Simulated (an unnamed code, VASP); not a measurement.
# AlN in two plane-wave programs

Wanted: the spread between two codes on one cell, functional and k mesh. Other levels of theory on this material are compared in a session of their own. Valence electrons are named where the data sets of a main pair hold unlike numbers.

Calculated with the unnamed code; plane waves, with VASP 6.6.1 beside it; band structure at r2SCAN.

## Step 1: Starting point

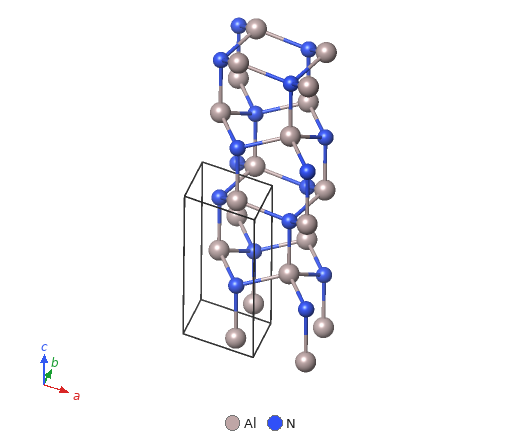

The starting structure, seen slightly off an axis (aluminium light grey, nitrogen blue). 2×2×2 cells are drawn. Some periodic images of atoms are drawn too.

Structure file:

```cif
data_structure
_symmetry_space_group_name_H-M 'P6_3mc'
_symmetry_Int_Tables_number 186
_cell_length_a 3.1100
_cell_length_b 3.1100
_cell_length_c 4.9800
_cell_angle_alpha 90.000
_cell_angle_beta 90.000
_cell_angle_gamma 120.000
_cell_volume 41.71
loop_
_atom_site_label
_atom_site_type_symbol
_atom_site_symmetry_multiplicity
_atom_site_Wyckoff_symbol
_atom_site_fract_x
_atom_site_fract_y
_atom_site_fract_z
_atom_site_occupancy
Al1 Al 2 b 0.66667 0.33333 0.00000 1
N1 N 2 b 0.66667 0.33333 0.38200 1
```

## Step 2: VASP: band structure, r2SCAN

Levels along a path test the potential and the projectors away from the mesh points.

Lines of VASP's logs that name or quote its potential files are left out.

File INCAR:

```
SYSTEM = AlN
PREC = Accurate
ENCUT = 520
EDIFF = 1E-06
NELM = 100
ISMEAR = 0
SIGMA = 0.02
LREAL = .FALSE.
ALGO = Normal
METAGGA = R2SCAN
LASPH = .TRUE.
NBANDS = 22
LORBIT = 11
LWAVE = .FALSE.
LCHARG = .FALSE.
KPAR = 8
```

File POSCAR:

```
AlN
1.0
    3.1100000000      0.0000000000      0.0000000000
   -1.5550000000      2.6933390058      0.0000000000
    0.0000000000      0.0000000000      4.9800000000
Al N
2 2
Direct
    0.6666666667      0.3333333333      0.0000000000
    0.3333333333      0.6666666667      0.5000000000
    0.6666666667      0.3333333333      0.3820000000
    0.3333333333      0.6666666667      0.8820000000
```

File KPOINTS:

```
Automatic mesh
0
Gamma
5 5 3
0 0 0
```

File KPOINTS_OPT:

```
Line mode
16
Line-mode
Reciprocal
  0.00000000   0.00000000   0.00000000 GAMMA
  0.50000000   0.00000000   0.00000000 M

  0.50000000   0.00000000   0.00000000 M
  0.33333333   0.33333333   0.00000000 K

  0.33333333   0.33333333   0.00000000 K
  0.00000000   0.00000000   0.00000000 GAMMA

  0.00000000   0.00000000   0.00000000 GAMMA
  0.00000000   0.00000000   0.50000000 A

  0.00000000   0.00000000   0.50000000 A
  0.50000000   0.00000000   0.50000000 L

  0.50000000   0.00000000   0.50000000 L
  0.33333333   0.33333333   0.50000000 H

  0.33333333   0.33333333   0.50000000 H
  0.00000000   0.00000000   0.50000000 A

  0.50000000   0.00000000   0.50000000 L
  0.50000000   0.00000000   0.00000000 M

  0.33333333   0.33333333   0.00000000 K
  0.33333333   0.33333333   0.50000000 H
```

The projector-augmented-wave data sets are Al and N (PBE family, release 64).

On the command line:

```bash
$ mpirun -np 8 vasp_std
```

Numbers of over 12 decimals in the logs are rounded to 6 here.

What it wrote:

```text
[banner, memory and clock lines left out]
running    8 mpi-ranks, on    1 nodes
 distrk:  each k-point on    1 cores,    8 groups
 distr:  one band on    1 cores,    1 groups

 POSCAR found type information on POSCAR AlN
 POSCAR found :  2 types and       4 ions
|                                                                             |
|           W    W    AA    RRRRR   N    N  II  N    N   GGGG   !!!           |
|           W    W   A  A   R    R  NN   N  II  NN   N  G    G  !!!           |
|           W    W  A    A  R    R  N N  N  II  N N  N  G       !!!           |
|           W WW W  AAAAAA  RRRRR   N  N N  II  N  N N  G  GGG   !            |
|           WW  WW  A    A  R   R   N   NN  II  N   NN  G    G                |
|           W    W  A    A  R    R  N    N  II  N    N   GGGG   !!!           |
|                                                                             |
|     For optimal performance we recommend to set                             |
|       NCORE = 2 up to number-of-cores-per-socket                            |
|     NCORE specifies how many cores store one orbital (NPAR=cpu/NCORE).      |
|     This setting can greatly improve the performance of VASP for DFT.       |
|     The default, NCORE=1 might be grossly inefficient on modern             |
|     multi-core architectures or massively parallel machines. Do your        |
|     Unfortunately you need to use the default for GW and RPA                |
|     calculations (for HF NCORE is supported but not extensively tested      |
|     yet).                                                                   |
|                                                                             |

|                                                                             |
|               ----> ADVICE to this user running VASP <----                  |
|                                                                             |
|     You enforced a specific xc type in the INCAR file but a different       |
|     [... a line on the potential file left out ...]
|     I HOPE YOU KNOW WHAT YOU ARE DOING!                                     |
|                                                                             |

 LDA part: xc-table for (None), standard interpolation
 POSCAR, INCAR and KPOINTS ok, starting setup
 FFT: planning ... GRIDC
 FFT: planning ... GRID_SOFT
 FFT: planning ... GRID
 WAVECAR not read
 entering main loop
       N       E                     dE             d eps       ncg     rms          rms(c)
DAV:   1     0.330503527407E+02    0.33050E+02   -0.70084E+03   440   0.671E+02
DAV:   2    -0.436965009909E+02   -0.76747E+02   -0.71712E+02   530   0.170E+02
DAV:   3    -0.470882555980E+02   -0.33918E+01   -0.33712E+01   554   0.332E+01
DAV:   4    -0.471094864231E+02   -0.21231E-01   -0.21229E-01   524   0.290E+00
DAV:   5    -0.471097863125E+02   -0.29989E-03   -0.29989E-03   542   0.351E-01    0.126E+01
DAV:   6    -0.381334532449E+02    0.89763E+01   -0.56477E+00   536   0.148E+01    0.509E+00
DAV:   7    -0.384106614637E+02   -0.27721E+00   -0.11225E+00   536   0.550E+00    0.338E+00
DAV:   8    -0.384580655643E+02   -0.47404E-01   -0.59987E-02   464   0.198E+00    0.101E+00
DAV:   9    -0.384490414458E+02    0.90241E-02   -0.13877E-02   536   0.844E-01    0.202E-01
DAV:  10    -0.384495440454E+02   -0.50260E-03   -0.17802E-03   488   0.228E-01    0.836E-02
DAV:  11    -0.384495014286E+02    0.42617E-04   -0.40949E-05   536   0.452E-02    0.257E-02
DAV:  12    -0.384495051315E+02   -0.37029E-05   -0.33685E-06   482   0.109E-02    0.278E-02
DAV:  13    -0.384494987462E+02    0.63854E-05   -0.45030E-06   488   0.149E-02    0.134E-02
DAV:  14    -0.384494975521E+02    0.11941E-05   -0.76308E-07   354   0.588E-03    0.958E-03
DAV:  15    -0.384494975089E+02    0.43190E-07   -0.10291E-07   256   0.294E-03
   1 F= -.38449498E+02 E0= -.38449498E+02  d E =-.212026E-49
 Start KPOINTS_OPT (optional k-point list driver)
k-point batch [1-10\144]
       N       E                     dE             ncg
DAV:   1     0.868082420395E+03   -0.10245E+04      440
DAV:   2     0.170382921265E+03   -0.69770E+03      544
DAV:   3     0.137430444412E+03   -0.32952E+02      544
DAV:   4     0.137219482791E+03   -0.21096E+00      524
DAV:   5     0.137216064228E+03   -0.34186E-02      536
DAV:   6     0.137215984612E+03   -0.79616E-04      506
DAV:   7     0.137215982490E+03   -0.21218E-05      536
DAV:   8     0.137215982438E+03   -0.51714E-07      368
[...]
k-point batch [141-144\144]
       N       E                     dE             ncg
DAV:   1     0.463158679051E+04   -0.25797E+04      176
DAV:   2     0.438569344466E+04   -0.24589E+03      214
DAV:   3     0.437661793622E+04   -0.90755E+01      212
DAV:   4     0.437655245875E+04   -0.65477E-01      206
DAV:   5     0.437655126594E+04   -0.11928E-02      212
DAV:   6     0.437655123741E+04   -0.28528E-04      212
DAV:   7     0.437655123664E+04   -0.76754E-06      212
```

OUTCAR, selected parts (step 2):

```text
ion  position               nearest neighbor table
   1  0.667  0.333  0.000-   4 1.89   4 1.89   4 1.89   3 1.90   2 3.07   2 3.07   2 3.07   2 3.07
                             2 3.07   2 3.07
   2  0.333  0.667  0.500-   3 1.89   3 1.89   3 1.89   4 1.90   1 3.07   1 3.07   1 3.07   1 3.07
                             1 3.07   1 3.07
   3  0.667  0.333  0.382-   2 1.89   2 1.89   2 1.89   1 1.90
   4  0.333  0.667  0.882-   1 1.89   1 1.89   1 1.89   2 1.90

  LATTYP: Found a hexagonal cell.
 ALAT       =     3.1100000000
 C/A-ratio  =     1.6012861736

 Subroutine GETGRP returns: Found 12 space group operations
 (whereof  6 operations were pure point group operations)

The static configuration has the point symmetry C_3v.
 The point group associated with its full space group is C_6v.

 Found     10 irreducible k-points:

   k-points           NKPTS =     10   k-points in BZ     NKDIM =     10   number of bands    NBANDS=     22

   dimension x,y,z NGX =    24 NGY =   24 NGZ =   40
   dimension x,y,z NGXF=    48 NGYF=   48 NGZF=   80

   ENCUT  =  520.0 eV  38.22 Ry    6.18 a.u.   5.78  5.78  9.26*2*pi/ulx,y,z

   NELECT =      16.0000    total number of electrons

 k-points in reciprocal lattice and weights: Automatic mesh
   0.00000000  0.00000000  0.00000000       0.013
   0.20000000 -0.00000000  0.00000000       0.080
   0.40000000 -0.00000000  0.00000000       0.080
   0.20000000  0.20000000  0.00000000       0.080
   0.40000000  0.20000000  0.00000000       0.080
   0.00000000  0.00000000  0.33333333       0.027
   0.20000000 -0.00000000  0.33333333       0.160
   0.40000000 -0.00000000  0.33333333       0.160
   0.20000000  0.20000000  0.33333333       0.160
   0.40000000  0.20000000  0.33333333       0.160

 average (electrostatic) potential at core
       1 -74.5548       2 -74.5548       3 -62.7507       4 -62.7507

 E-fermi :   6.1128

 k-point     1 :       0.0000    0.0000    0.0000
  band No.  band energies     occupation
    ...
      4       5.0086      2.00000
      5       5.0086      2.00000
      6       5.6713      2.00000
      7       5.6713      2.00000
      8       5.9073      2.00000
      9      10.7958      0.00000
     10      13.4081      0.00000
     11      17.5015      0.00000
     12      17.9140      0.00000
     13      17.9140      0.00000
    ...

 k-point     2 :       0.2000   -0.0000    0.0000
  band No.  band energies     occupation
    ...
      4       3.1210      2.00000
      5       3.9976      2.00000
      6       4.4815      2.00000
      7       5.5478      2.00000
      8       5.6427      2.00000
      9      12.4291      0.00000
     10      14.5665      0.00000
     11      15.3803      0.00000
     12      16.5466      0.00000
     13      18.7937      0.00000
    ...

 k-point     3 :       0.4000   -0.0000    0.0000
  band No.  band energies     occupation
    ...
      4       1.9523      2.00000
      5       2.0471      2.00000
      6       3.8515      2.00000
      7       4.5909      2.00000
      8       5.2434      2.00000
      9      12.6275      0.00000
     10      12.7012      0.00000
     11      14.8452      0.00000
     12      17.1285      0.00000
     13      17.7813      0.00000
    ...

  Total       -0.2415011     -0.2415011     -0.2275941      0.0000000      0.0000000      0.0000000
  in kB       -9.2757479     -9.2757479     -8.7415989      0.0000000      0.0000000      0.0000000
  external PRESSURE =      -9.0976982 kB  Pullay stress =       0.0000000 kB

  energy-cutoff  :      520.00
  volume of cell :       41.71
      direct lattice vectors                 reciprocal lattice vectors
     3.110000000  0.000000000  0.000000000     0.321543408  0.185643173  0.000000000
    -1.555000000  2.693339006  0.000000000     0.000000000  0.371286347  0.000000000
     0.000000000  0.000000000  4.980000000     0.000000000  0.000000000  0.200803213

 POSITION                                       TOTAL-FORCE (eV/Angst)
 -----------------------------------------------------------------------------------
      1.55500      0.89778      0.00000        -0.000000      0.000000      0.013641
     -0.00000      1.79556      2.49000         0.000000      0.000000      0.013641
      1.55500      0.89778      1.90236        -0.000000      0.000000     -0.013641
     -0.00000      1.79556      4.39236        -0.000000     -0.000000     -0.013641
 -----------------------------------------------------------------------------------
    total drift:                               -0.000000     -0.000000     -0.018032

  FREE ENERGIE OF THE ION-ELECTRON SYSTEM (eV)
  ---------------------------------------------------
  free  energy   TOTEN  =       -38.4494975089 eV

  energy  without entropy=      -38.4494975089  energy(sigma->0) =      -38.44949751

 total charge
# of ion       s       p       d       tot
------------------------------------------
    1        0.367   0.448   0.000   0.815
    2        0.367   0.448   0.000   0.815
    3        1.230   2.672   0.000   3.902
    4        1.230   2.672   0.000   3.902
--------------------------------------------------
tot          3.193   6.241   0.000   9.433

[... 3 further parts left out ...]
```

The run ends at a pressure of -0.91 GPa, with forces up to 0.014 eV/Å.

(Part 1 of 2 ends here.)

[Lines on the potential files, build, host, timing and source positions are cut from VASP's logs without a mark.]

[Logs are printed without paths, hosts, clocks, repeated set-up lines and the standing remarks that a program may print on its own settings, such as how far it seeks lower states.]

[Hosts, paths, dates, database ids (printed as entryN), source tags and the programs' standing remarks are cut or masked in the printed files.]
